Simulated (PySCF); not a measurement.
# C2H6O: core binding energies at several levels of theory, part 2 of 3

PySCF 2.14.0. Atoms count from 0.

## Step 7: X-ray photoelectron lines: PBE, X2C

What the job is given:

```
{"job": {"kind": "xps", "xc": "PBE"}, "charge": 0, "multiplicity": 1}
C      0.885259     0.195396     0.144135
C     -0.438080    -0.494045    -0.125061
O     -1.415885     0.375965    -0.630101
H      1.649367    -0.521034     0.483919
H      0.780397     0.963848     0.928661
H      1.251917     0.691661    -0.767157
H     -0.786737    -1.012334     0.792096
H     -0.303108    -1.277311    -0.888475
H     -1.568887     1.062727     0.026901
```

With the program's defaults for keys left out, this is: delta-SCF UKS PBE, pcX-2 on the ionised atom, pcseg-1 elsewhere, spin-free X2C.

Output:

```text
ground state, core basis on atom 0 (C), 103 functions
  cycle   1  E = -154.81055365  |g| = 6.91e-01
  cycle   2  E = -154.58631888  |g| = 1.26e+00
  cycle   3  E = -154.90769046  |g| = 1.24e-01
  cycle   4  E = -154.91042233  |g| = 5.62e-02
  cycle   5  E = -154.91112942  |g| = 8.08e-03
  cycle   6  E = -154.91114392  |g| = 1.83e-03
  cycle   7  E = -154.91114525  |g| = 6.74e-04
  cycle   8  E = -154.91114514  |g| = 1.57e-04
  E(ground) = -154.91130646 Eh
hole in C 1s of atom 0
  cycle   1  E = -143.71104568  |g| = 1.52e+00
  cycle   2  E = -142.81969977  |g| = 2.00e+00
  cycle   3  E = -144.18424151  |g| = 4.23e-01
  cycle   4  E = -144.20972994  |g| = 3.47e-01
  cycle   5  E = -144.25337532  |g| = 4.18e-02
  cycle   6  E = -144.25408850  |g| = 4.67e-03
  cycle   7  E = -144.25409632  |g| = 2.06e-03
  cycle   8  E = -144.25409808  |g| = 6.10e-04
  cycle   9  E = -144.25409827  |g| = 1.68e-04
  E(ion) = -144.25416642 Eh   <S^2> = 0.7604   hole on atom = 1.000   binding energy = 289.996 eV
ground state, core basis on atom 1 (C), 103 functions
  cycle   1  E = -154.91395806  |g| = 7.38e-02
  cycle   2  E = -154.91383730  |g| = 3.21e-02
  cycle   3  E = -154.91377432  |g| = 3.71e-02
  cycle   4  E = -154.91404507  |g| = 4.94e-03
  cycle   5  E = -154.91405089  |g| = 7.23e-04
  cycle   6  E = -154.91404957  |g| = 4.39e-05
  E(ground) = -154.91409667 Eh
hole in C 1s of atom 1
  cycle   1  E = -143.66587658  |g| = 1.52e+00
  cycle   2  E = -142.58897512  |g| = 2.15e+00
  cycle   3  E = -144.13519985  |g| = 4.34e-01
  cycle   4  E = -144.17286744  |g| = 3.01e-01
  cycle   5  E = -144.20528609  |g| = 5.44e-02
  cycle   6  E = -144.20646309  |g| = 1.24e-02
  cycle   7  E = -144.20653259  |g| = 3.84e-03
  cycle   8  E = -144.20653994  |g| = 6.17e-04
  cycle   9  E = -144.20653998  |g| = 1.79e-04
  E(ion) = -144.20656379 Eh   <S^2> = 0.7615   hole on atom = 1.000   binding energy = 291.367 eV
ground state, core basis on atom 2 (O), 103 functions
  cycle   1  E = -154.94136400  |g| = 1.12e-01
  cycle   2  E = -154.94114609  |g| = 4.18e-02
  cycle   3  E = -154.94077604  |g| = 6.24e-02
  cycle   4  E = -154.94146511  |g| = 4.62e-03
  cycle   5  E = -154.94146921  |g| = 6.65e-04
  cycle   6  E = -154.94147005  |g| = 7.86e-05
  E(ground) = -154.94148822 Eh
hole in O 1s of atom 2
  cycle   1  E = -134.38136550  |g| = 2.24e+00
  cycle   2  E = -133.66498579  |g| = 2.42e+00
  cycle   3  E = -135.11218002  |g| = 4.41e-01
  cycle   4  E = -135.15918292  |g| = 1.85e-01
  cycle   5  E = -135.17483533  |g| = 5.35e-02
  cycle   6  E = -135.17608720  |g| = 6.13e-03
  cycle   7  E = -135.17610167  |g| = 1.10e-03
  cycle   8  E = -135.17610214  |g| = 3.11e-04
  E(ion) = -135.17614326 Eh   <S^2> = 0.7566   hole on atom = 1.000   binding energy = 537.842 eV
```

It took 9.1 s on 1 thread of Arm Neoverse N1, shared host; peak memory 0.39 GiB.

The holes in one table. −ε is the ground-state orbital energy:

| hole | stands for | environment | ΔSCF (eV) | −ε (eV) | ⟨S²⟩ | measured (eV) |
| --- | --- | --- | --- | --- | --- | --- |
| C1s on C0 | C0 | methyl carbon | 290.00 | 268.9 | 0.760 | – |
| C1s on C1 | C1 | sp3 CH2 bonded to O | 291.37 | 270.2 | 0.762 | 292.30 |
| O1s on O2 | O2 | alcohol oxygen | 537.84 | 510.5 | 0.757 | 538.70 |

Measured: gas; Abu-samha, Wang, Carroll, Saethre, Boerve, Phys. Chem. Chem. Phys. 2026 (oxygen 1s photoelectron spectroscopy of gaseous alcohols).

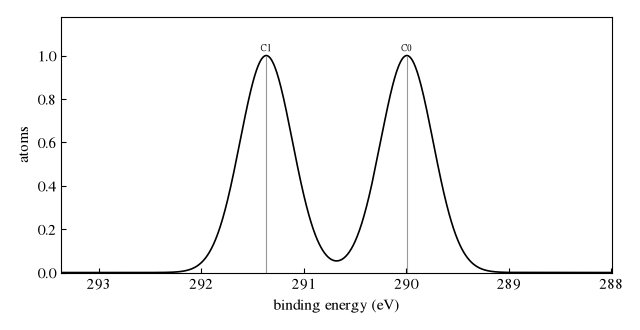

The C1s photoelectron lines, weighted by the number of atoms. Lines are broadened to a width of 0.60 eV (Gaussian).

## Step 8: Core holes by ΔSCF: TPSS, X2C

Same as in step 7 but for these lines:

```diff
@@ -1,2 +1,2 @@
-{"job": {"kind": "xps", "xc": "PBE"}, "charge": 0, "multiplicity": 1}
+{"job": {"kind": "xps", "xc": "TPSS"}, "charge": 0, "multiplicity": 1}
 C      0.885259     0.195396     0.144135
```

Method: delta-SCF UKS TPSS, pcX-2 on the ionised atom, pcseg-1 elsewhere, spin-free X2C.

Output:

```text
ground state, core basis on atom 0 (C), 103 functions
  cycle   1  E = -155.03524341  |g| = 6.76e-01
  cycle   2  E = -154.85981959  |g| = 1.15e+00
  cycle   3  E = -155.12550151  |g| = 1.15e-01
  cycle   4  E = -155.12792412  |g| = 4.93e-02
  cycle   5  E = -155.12848693  |g| = 7.33e-03
  cycle   6  E = -155.12849966  |g| = 1.42e-03
  cycle   7  E = -155.12849978  |g| = 5.33e-04
  cycle   8  E = -155.12850061  |g| = 1.41e-04
  E(ground) = -155.12873078 Eh
hole in C 1s of atom 0
  cycle   1  E = -143.89323643  |g| = 1.52e+00
  cycle   2  E = -143.15507502  |g| = 1.91e+00
  cycle   3  E = -144.38452912  |g| = 3.82e-01
  cycle   4  E = -144.40707480  |g| = 3.05e-01
  cycle   5  E = -144.44121736  |g| = 3.58e-02
  cycle   6  E = -144.44174127  |g| = 5.22e-03
  cycle   7  E = -144.44175318  |g| = 2.76e-03
  cycle   8  E = -144.44175807  |g| = 9.32e-04
  cycle   9  E = -144.44175955  |g| = 3.11e-04
  E(ion) = -144.44189038 Eh   <S^2> = 0.7619   hole on atom = 1.000   binding energy = 290.804 eV
ground state, core basis on atom 1 (C), 103 functions
  cycle   1  E = -155.13135583  |g| = 4.30e-01
  cycle   2  E = -155.13127753  |g| = 3.08e-02
  cycle   3  E = -155.13097766  |g| = 4.82e-02
  cycle   4  E = -155.13144616  |g| = 4.67e-03
  cycle   5  E = -155.13145033  |g| = 5.81e-04
  cycle   6  E = -155.13145049  |g| = 3.94e-05
  E(ground) = -155.13153679 Eh
hole in C 1s of atom 1
  cycle   1  E = -143.84821487  |g| = 1.52e+00
  cycle   2  E = -142.91135944  |g| = 2.08e+00
  cycle   3  E = -144.33096729  |g| = 4.12e-01
  cycle   4  E = -144.36594661  |g| = 2.79e-01
  cycle   5  E = -144.39428070  |g| = 4.76e-02
  cycle   6  E = -144.39518923  |g| = 1.10e-02
  cycle   7  E = -144.39524771  |g| = 3.65e-03
  cycle   8  E = -144.39525666  |g| = 9.57e-04
  cycle   9  E = -144.39525694  |g| = 3.48e-04
  E(ion) = -144.39531494 Eh   <S^2> = 0.7632   hole on atom = 1.000   binding energy = 292.147 eV
ground state, core basis on atom 2 (O), 103 functions
  cycle   1  E = -155.15825354  |g| = 7.02e-01
  cycle   2  E = -155.15803568  |g| = 4.62e-02
  cycle   3  E = -155.15711147  |g| = 8.57e-02
  cycle   4  E = -155.15837952  |g| = 3.53e-03
  cycle   5  E = -155.15838195  |g| = 6.18e-04
  cycle   6  E = -155.15838223  |g| = 6.70e-05
  E(ground) = -155.15842721 Eh
hole in O 1s of atom 2
  cycle   1  E = -134.56743461  |g| = 2.23e+00
  cycle   2  E = -133.98864178  |g| = 2.34e+00
  cycle   3  E = -135.31309831  |g| = 3.99e-01
  cycle   4  E = -135.35339994  |g| = 1.38e-01
  cycle   5  E = -135.36192613  |g| = 4.19e-02
  cycle   6  E = -135.36273658  |g| = 5.02e-03
  cycle   7  E = -135.36274559  |g| = 1.05e-03
  cycle   8  E = -135.36274631  |g| = 4.43e-04
  E(ion) = -135.36281474 Eh   <S^2> = 0.7569   hole on atom = 1.000   binding energy = 538.666 eV
```

Wall time 15 s (1 thread of Arm Neoverse N1, shared host); peak memory 0.4 GiB.

The holes in one table. −ε is the ground-state orbital energy:

| hole | stands for | environment | ΔSCF (eV) | −ε (eV) | ⟨S²⟩ | measured (eV) |
| --- | --- | --- | --- | --- | --- | --- |
| C1s on C0 | C0 | methyl carbon | 290.80 | 271.7 | 0.762 | – |
| C1s on C1 | C1 | sp3 CH2 bonded to O | 292.15 | 273.0 | 0.763 | 292.30 |
| O1s on O2 | O2 | alcohol oxygen | 538.67 | 514.0 | 0.757 | 538.70 |

Measured: gas; Abu-samha, Wang, Carroll, Saethre, Boerve, Phys. Chem. Chem. Phys. 2026 (oxygen 1s photoelectron spectroscopy of gaseous alcohols).

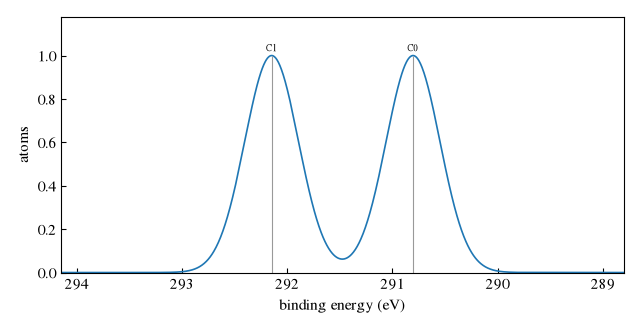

The C1s photoelectron lines, weighted by the number of atoms. Lines are broadened to a width of 0.60 eV (Gaussian).

## Step 9: Core holes by ΔSCF: HF, X2C

Same as in step 8 but for these lines:

```diff
@@ -1,2 +1,2 @@
-{"job": {"kind": "xps", "xc": "TPSS"}, "charge": 0, "multiplicity": 1}
+{"job": {"kind": "xps", "xc": "HF"}, "charge": 0, "multiplicity": 1}
 C      0.885259     0.195396     0.144135
```

Method: delta-SCF UKS HF, pcX-2 on the ionised atom, pcseg-1 elsewhere, spin-free X2C.

Output:

```text
ground state, core basis on atom 0 (C), 103 functions
  cycle   1  E = -154.08434413  |g| = 4.86e-01
  cycle   2  E = -154.12934169  |g| = 2.53e-01
  cycle   3  E = -154.14124040  |g| = 4.97e-02
  cycle   4  E = -154.14193282  |g| = 9.01e-03
  cycle   5  E = -154.14195941  |g| = 2.40e-03
  cycle   6  E = -154.14196143  |g| = 6.17e-04
  cycle   7  E = -154.14196163  |g| = 1.34e-04
  E(ground) = -154.14196163 Eh
hole in C 1s of atom 0
  cycle   1  E = -142.91540705  |g| = 1.49e+00
  cycle   2  E = -143.27734708  |g| = 7.36e-01
  cycle   3  E = -143.45188839  |g| = 1.01e-01
  cycle   4  E = -143.45602883  |g| = 2.57e-02
  cycle   5  E = -143.45652994  |g| = 1.60e-02
  cycle   6  E = -143.45696566  |g| = 8.28e-03
  cycle   7  E = -143.45714551  |g| = 2.14e-03
  cycle   8  E = -143.45715473  |g| = 6.83e-04
  cycle   9  E = -143.45715537  |g| = 2.23e-04
  E(ion) = -143.45715537 Eh   <S^2> = 0.7853   hole on atom = 1.000   binding energy = 290.748 eV
ground state, core basis on atom 1 (C), 103 functions
  cycle   1  E = -154.14600722  |g| = 2.97e-02
  cycle   2  E = -154.14611834  |g| = 5.15e-03
  cycle   3  E = -154.14612493  |g| = 1.97e-03
  cycle   4  E = -154.14612594  |g| = 3.82e-04
  E(ground) = -154.14612594 Eh
hole in C 1s of atom 1
  cycle   1  E = -142.86616566  |g| = 1.49e+00
  cycle   2  E = -143.20467265  |g| = 7.88e-01
  cycle   3  E = -143.40046027  |g| = 1.26e-01
  cycle   4  E = -143.40669582  |g| = 3.67e-02
  cycle   5  E = -143.40749516  |g| = 1.83e-02
  cycle   6  E = -143.40807003  |g| = 1.11e-02
  cycle   7  E = -143.40843490  |g| = 3.93e-03
  cycle   8  E = -143.40847605  |g| = 1.45e-03
  cycle   9  E = -143.40847992  |g| = 7.34e-04
  cycle  10  E = -143.40848106  |g| = 3.24e-04
  E(ion) = -143.40848106 Eh   <S^2> = 0.7955   hole on atom = 1.000   binding energy = 292.186 eV
ground state, core basis on atom 2 (O), 103 functions
  cycle   1  E = -154.17307704  |g| = 3.52e-02
  cycle   2  E = -154.17318436  |g| = 7.24e-03
  cycle   3  E = -154.17319337  |g| = 3.79e-03
  cycle   4  E = -154.17319601  |g| = 5.12e-04
  cycle   5  E = -154.17319611  |g| = 1.78e-04
  E(ground) = -154.17319611 Eh
hole in O 1s of atom 2
  cycle   1  E = -133.60410004  |g| = 2.19e+00
  cycle   2  E = -134.12476586  |g| = 1.13e+00
  cycle   3  E = -134.39327992  |g| = 1.05e-01
  cycle   4  E = -134.39639974  |g| = 2.14e-02
  cycle   5  E = -134.39677102  |g| = 1.18e-02
  cycle   6  E = -134.39692885  |g| = 4.43e-03
  cycle   7  E = -134.39695680  |g| = 1.28e-03
  cycle   8  E = -134.39695910  |g| = 3.33e-04
  E(ion) = -134.39695910 Eh   <S^2> = 0.7693   hole on atom = 1.000   binding energy = 538.139 eV
```

Wall time 4.9 s (1 thread of Arm Neoverse N1, shared host); peak memory 0.4 GiB.

The holes in one table. −ε is the ground-state orbital energy:

| hole | stands for | environment | ΔSCF (eV) | −ε (eV) | ⟨S²⟩ | measured (eV) |
| --- | --- | --- | --- | --- | --- | --- |
| C1s on C0 | C0 | methyl carbon | 290.75 | 305.5 | 0.785 | – |
| C1s on C1 | C1 | sp3 CH2 bonded to O | 292.19 | 306.9 | 0.796 | 292.30 |
| O1s on O2 | O2 | alcohol oxygen | 538.14 | 559.7 | 0.769 | 538.70 |

Measured: gas; Abu-samha, Wang, Carroll, Saethre, Boerve, Phys. Chem. Chem. Phys. 2026 (oxygen 1s photoelectron spectroscopy of gaseous alcohols).

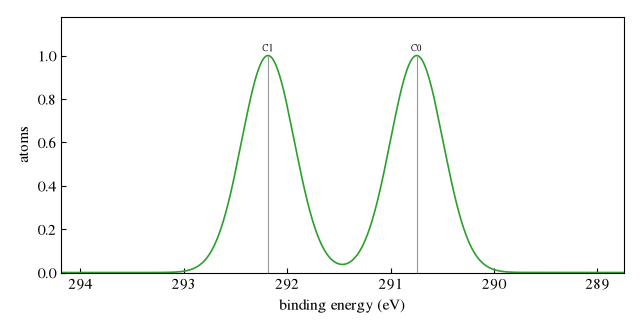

The C1s photoelectron lines, weighted by the number of atoms. Lines are broadened to a width of 0.60 eV (Gaussian).

## Step 10: Core holes by ΔSCF: CAM-B3LYP, X2C

Same as in step 9 but for these lines:

```diff
@@ -1,2 +1,2 @@
-{"job": {"kind": "xps", "xc": "HF"}, "charge": 0, "multiplicity": 1}
+{"job": {"kind": "xps", "xc": "CAM-B3LYP"}, "charge": 0, "multiplicity": 1}
 C      0.885259     0.195396     0.144135
```

With the program's defaults for keys left out, this is: delta-SCF UKS CAM-B3LYP, pcX-2 on the ionised atom, pcseg-1 elsewhere, spin-free X2C.

Output:

```text
ground state, core basis on atom 0 (C), 103 functions
  cycle   1  E = -154.97221516  |g| = 5.69e-01
  cycle   2  E = -154.95614524  |g| = 6.66e-01
  cycle   3  E = -155.03424263  |g| = 4.50e-02
  cycle   4  E = -155.03458739  |g| = 1.89e-02
  cycle   5  E = -155.03466740  |g| = 3.66e-03
  cycle   6  E = -155.03467053  |g| = 3.50e-04
  E(ground) = -155.03471458 Eh
hole in C 1s of atom 0
  cycle   1  E = -143.80346542  |g| = 1.51e+00
  cycle   2  E = -143.72448780  |g| = 1.37e+00
  cycle   3  E = -144.32929589  |g| = 2.05e-01
  cycle   4  E = -144.34284217  |g| = 8.22e-02
  cycle   5  E = -144.34519245  |g| = 1.27e-02
  cycle   6  E = -144.34527240  |g| = 3.47e-03
  cycle   7  E = -144.34528455  |g| = 1.90e-03
  cycle   8  E = -144.34528923  |g| = 4.91e-04
  E(ion) = -144.34530936 Eh   <S^2> = 0.7602   hole on atom = 1.000   binding energy = 290.874 eV
ground state, core basis on atom 1 (C), 103 functions
  cycle   1  E = -155.03738420  |g| = 4.66e-02
  cycle   2  E = -155.03742722  |g| = 1.43e-02
  cycle   3  E = -155.03744648  |g| = 1.05e-02
  cycle   4  E = -155.03746786  |g| = 1.34e-03
  cycle   5  E = -155.03746856  |g| = 2.33e-04
  E(ground) = -155.03745077 Eh
hole in C 1s of atom 1
  cycle   1  E = -143.75579038  |g| = 1.51e+00
  cycle   2  E = -143.58698871  |g| = 1.48e+00
  cycle   3  E = -144.27228841  |g| = 2.57e-01
  cycle   4  E = -144.29160875  |g| = 1.15e-01
  cycle   5  E = -144.29618003  |g| = 1.47e-02
  cycle   6  E = -144.29628818  |g| = 4.33e-03
  cycle   7  E = -144.29630568  |g| = 2.20e-03
  cycle   8  E = -144.29631319  |g| = 6.88e-04
  cycle   9  E = -144.29631325  |g| = 1.08e-04
  E(ion) = -144.29628968 Eh   <S^2> = 0.7618   hole on atom = 1.000   binding energy = 292.282 eV
ground state, core basis on atom 2 (O), 103 functions
  cycle   1  E = -155.06489264  |g| = 7.12e-02
  cycle   2  E = -155.06491790  |g| = 2.11e-02
  cycle   3  E = -155.06492238  |g| = 2.06e-02
  cycle   4  E = -155.06498959  |g| = 1.04e-03
  cycle   5  E = -155.06498912  |g| = 2.66e-04
  E(ground) = -155.06499102 Eh
hole in O 1s of atom 2
  cycle   1  E = -134.47892241  |g| = 2.22e+00
  cycle   2  E = -134.47174451  |g| = 1.88e+00
  cycle   3  E = -135.25549462  |g| = 2.30e-01
  cycle   4  E = -135.26830355  |g| = 3.50e-02
  cycle   5  E = -135.26880909  |g| = 1.04e-02
  cycle   6  E = -135.26886754  |g| = 2.05e-03
  cycle   7  E = -135.26887118  |g| = 7.02e-04
  cycle   8  E = -135.26887153  |g| = 3.05e-04
  E(ion) = -135.26886734 Eh   <S^2> = 0.7571   hole on atom = 1.000   binding energy = 538.680 eV
```

It took 16 s on 1 thread of Arm Neoverse N1, shared host; peak memory 0.47 GiB.

The holes in one table. −ε is the ground-state orbital energy:

| hole | stands for | environment | ΔSCF (eV) | −ε (eV) | ⟨S²⟩ | measured (eV) |
| --- | --- | --- | --- | --- | --- | --- |
| C1s on C0 | C0 | methyl carbon | 290.87 | 278.8 | 0.760 | – |
| C1s on C1 | C1 | sp3 CH2 bonded to O | 292.28 | 280.1 | 0.762 | 292.30 |
| O1s on O2 | O2 | alcohol oxygen | 538.68 | 522.7 | 0.757 | 538.70 |

Measured: gas; Abu-samha, Wang, Carroll, Saethre, Boerve, Phys. Chem. Chem. Phys. 2026 (oxygen 1s photoelectron spectroscopy of gaseous alcohols).

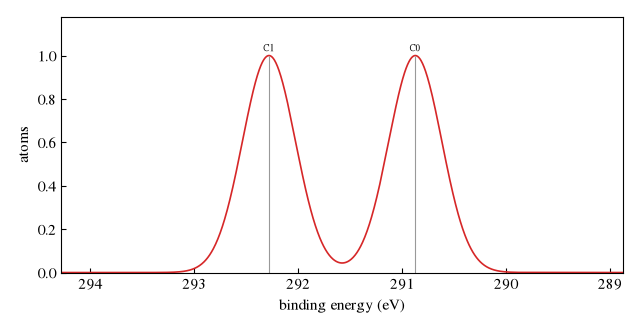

The C1s photoelectron lines, weighted by the number of atoms. Lines are broadened to a width of 0.60 eV (Gaussian).

## Step 11: Core-electron binding energies: SCAN, X2C

Same as in step 10 but for these lines:

```diff
@@ -1,2 +1,2 @@
-{"job": {"kind": "xps", "xc": "CAM-B3LYP"}, "charge": 0, "multiplicity": 1}
+{"job": {"kind": "xps", "basis": "pcX-1"}, "charge": 0, "multiplicity": 1}
 C      0.885259     0.195396     0.144135
```

Method: delta-SCF UKS SCAN, pcX-1 on the ionised atom, pcseg-1 elsewhere, spin-free X2C.

Output:

```text
ground state, core basis on atom 0 (C), 82 functions
  cycle   1  E = -154.93453725  |g| = 6.16e-01
  cycle   2  E = -154.83234200  |g| = 9.51e-01
  cycle   3  E = -155.01114191  |g| = 8.73e-02
  cycle   4  E = -155.01249254  |g| = 3.79e-02
  cycle   5  E = -155.01281760  |g| = 5.23e-03
  cycle   6  E = -155.01282240  |g| = 9.11e-04
  cycle   7  E = -155.01282391  |g| = 3.94e-04
  E(ground) = -155.01925460 Eh
hole in C 1s of atom 0
  cycle   1  E = -143.77949250  |g| = 1.50e+00
  cycle   2  E = -143.23561821  |g| = 1.72e+00
  cycle   3  E = -144.27364129  |g| = 3.70e-01
  cycle   4  E = -144.30318994  |g| = 2.44e-01
  cycle   5  E = -144.32478542  |g| = 3.58e-02
  cycle   6  E = -144.32527249  |g| = 4.47e-03
  cycle   7  E = -144.32528654  |g| = 2.80e-03
  cycle   8  E = -144.32529224  |g| = 1.20e-03
  cycle   9  E = -144.32529380  |g| = 3.78e-04
  E(ion) = -144.33084367 Eh   <S^2> = 0.7673   hole on atom = 1.000   binding energy = 290.846 eV
ground state, core basis on atom 1 (C), 82 functions
  cycle   1  E = -155.01217230  |g| = 4.49e-02
  cycle   2  E = -155.01188701  |g| = 5.50e-02
  cycle   3  E = -155.01261415  |g| = 2.54e-03
  cycle   4  E = -155.01261508  |g| = 1.59e-03
  cycle   5  E = -155.01261692  |g| = 5.28e-04
  cycle   6  E = -155.01261610  |g| = 9.81e-05
  E(ground) = -155.01833946 Eh
hole in C 1s of atom 1
  cycle   1  E = -143.72903446  |g| = 1.50e+00
  cycle   2  E = -143.02260162  |g| = 1.87e+00
  cycle   3  E = -144.21282433  |g| = 4.03e-01
  cycle   4  E = -144.25391698  |g| = 2.23e-01
  cycle   5  E = -144.27176547  |g| = 4.48e-02
  cycle   6  E = -144.27253397  |g| = 1.00e-02
  cycle   7  E = -144.27258721  |g| = 4.38e-03
  cycle   8  E = -144.27260357  |g| = 1.64e-03
  cycle   9  E = -144.27260716  |g| = 5.80e-04
  cycle  10  E = -144.27260755  |g| = 1.17e-04
  E(ion) = -144.27735227 Eh   <S^2> = 0.7714   hole on atom = 1.000   binding energy = 292.277 eV
ground state, core basis on atom 2 (O), 82 functions
  cycle   1  E = -155.01186686  |g| = 3.85e-02
  cycle   2  E = -155.01169049  |g| = 4.22e-02
  cycle   3  E = -155.01213594  |g| = 4.76e-03
  cycle   4  E = -155.01214007  |g| = 2.92e-03
  cycle   5  E = -155.01214248  |g| = 3.42e-04
  E(ground) = -155.01627338 Eh
hole in O 1s of atom 2
  cycle   1  E = -134.43081714  |g| = 2.20e+00
  cycle   2  E = -134.06083142  |g| = 2.11e+00
  cycle   3  E = -135.16567746  |g| = 3.94e-01
  cycle   4  E = -135.20562997  |g| = 1.06e-01
  cycle   5  E = -135.21075001  |g| = 3.43e-02
  cycle   6  E = -135.21132161  |g| = 6.11e-03
  cycle   7  E = -135.21133697  |g| = 1.62e-03
  cycle   8  E = -135.21133872  |g| = 6.46e-04
  cycle   9  E = -135.21133908  |g| = 3.00e-04
  E(ion) = -135.21662663 Eh   <S^2> = 0.7612   hole on atom = 1.000   binding energy = 538.776 eV
```

Wall time 11 s (1 thread of Arm Neoverse N1, shared host); peak memory 0.47 GiB.

The holes in one table. −ε is the ground-state orbital energy:

| hole | stands for | environment | ΔSCF (eV) | −ε (eV) | ⟨S²⟩ | measured (eV) |
| --- | --- | --- | --- | --- | --- | --- |
| C1s on C0 | C0 | methyl carbon | 290.85 | 273.3 | 0.767 | – |
| C1s on C1 | C1 | sp3 CH2 bonded to O | 292.28 | 274.7 | 0.771 | 292.30 |
| O1s on O2 | O2 | alcohol oxygen | 538.78 | 516.0 | 0.761 | 538.70 |

Measured: gas; Abu-samha, Wang, Carroll, Saethre, Boerve, Phys. Chem. Chem. Phys. 2026 (oxygen 1s photoelectron spectroscopy of gaseous alcohols).

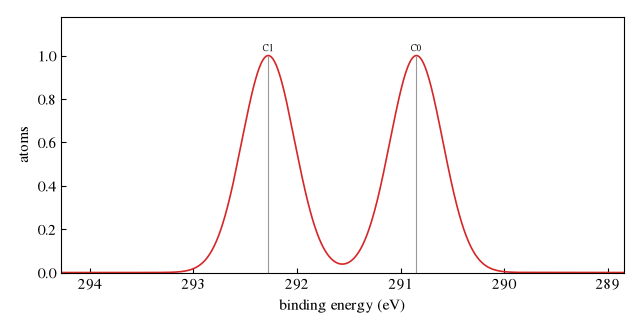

The C1s photoelectron lines, weighted by the number of atoms. Lines are broadened to a width of 0.60 eV (Gaussian).

(Continued in part 3 of 3.)
